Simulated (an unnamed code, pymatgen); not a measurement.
# Which functional gets the lattice constants of ZnO right?

Zincite (ZnO), hexagonal, space group P6₃mc (No. 186), with a = 3.249 Å and c = 5.206 Å, as measured (doi:10.1107/S1600576714003379). The cell and the atoms were relaxed at zero pressure with eight functionals in the unnamed code.

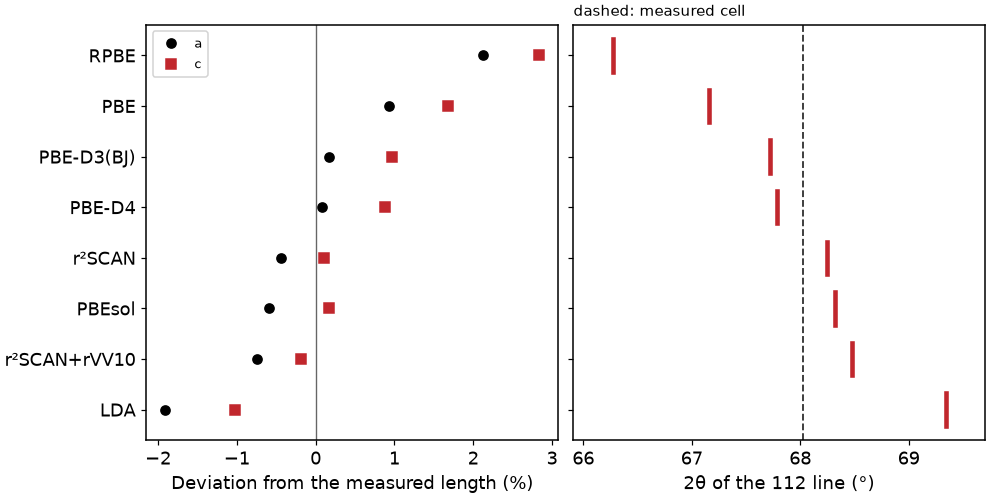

r²SCAN comes closest to the measured volume (−0.8 %); LDA gives the smallest cell (−4.8 %) and RPBE the largest (+7.3 %). LDA, PBEsol and PBE follow in their usual order: LDA binds most strongly, PBE least. The dispersion correction in PBE-D4 makes the cell's volume 2.4 % smaller than with PBE alone. In a powder pattern that matters: with Cu Kα radiation (1.5418 Å) the (112) line stands at 68.02° for the measured cell and between 66.28° and 69.34° for the computed ones. The computed cells leave out thermal expansion and zero-point motion, which usually make a real cell slightly larger; it was measured at 298 K.

| functional | a (Å) | c (Å) | volume (%) |
| --- | --- | --- | --- |
| measured | 3.249 | 5.206 |  |
| LDA | 3.187 | 5.152 | −4.8 |
| r²SCAN+rVV10 | 3.225 | 5.196 | −1.7 |
| PBEsol | 3.230 | 5.214 | −1.0 |
| r²SCAN | 3.235 | 5.211 | −0.8 |
| PBE-D4 | 3.252 | 5.251 | +1.0 |
| PBE-D3(BJ) | 3.255 | 5.256 | +1.3 |
| PBE | 3.279 | 5.293 | +3.6 |
| RPBE | 3.318 | 5.354 | +7.3 |

Run times and hardware (ZnO), on shared hosts:

| program | run | level | atoms | k-mesh | cutoff | hardware | wall time |
| --- | --- | --- | --- | --- | --- | --- | --- |
| pymatgen | X-ray powder pattern | – | – | – | – | 3 threads of Intel Xeon at 2.80GHz (Skylake/Cascade Lake) | 2.1 s |
| unnamed code | cell relaxation | PBE | 4 | 9×9×5 | 420 eV | 3 threads of Intel Xeon at 2.80GHz (Skylake/Cascade Lake) | 15 s |
| unnamed code | cell relaxation | LDA | 4 | 9×9×5 | 420 eV | 4 threads of Arm Neoverse V2 | 5.2 s |
| unnamed code | cell relaxation | PBEsol | 4 | 9×9×5 | 420 eV | 4 threads of Arm Neoverse V2 | 5.9 s |
| unnamed code | cell relaxation | PBE-D3(BJ) | 4 | 9×9×5 | 420 eV | 4 threads of Arm Neoverse V2 | 6 s |
| unnamed code | cell relaxation | PBE-D4 | 4 | 9×9×5 | 420 eV | 4 threads of Arm Neoverse V2 | 5.9 s |
| unnamed code | cell relaxation | RPBE | 4 | 9×9×5 | 420 eV | 4 threads of Arm Neoverse V2 | 7.1 s |
| unnamed code | cell relaxation | r2SCAN | 4 | 9×9×5 | 500 eV | 4 threads of Arm Neoverse V2 | 10 s |
| unnamed code | cell relaxation | r2SCAN+rVV10 | 4 | 9×9×5 | 500 eV | 4 threads of Arm Neoverse V2 | 13 s |
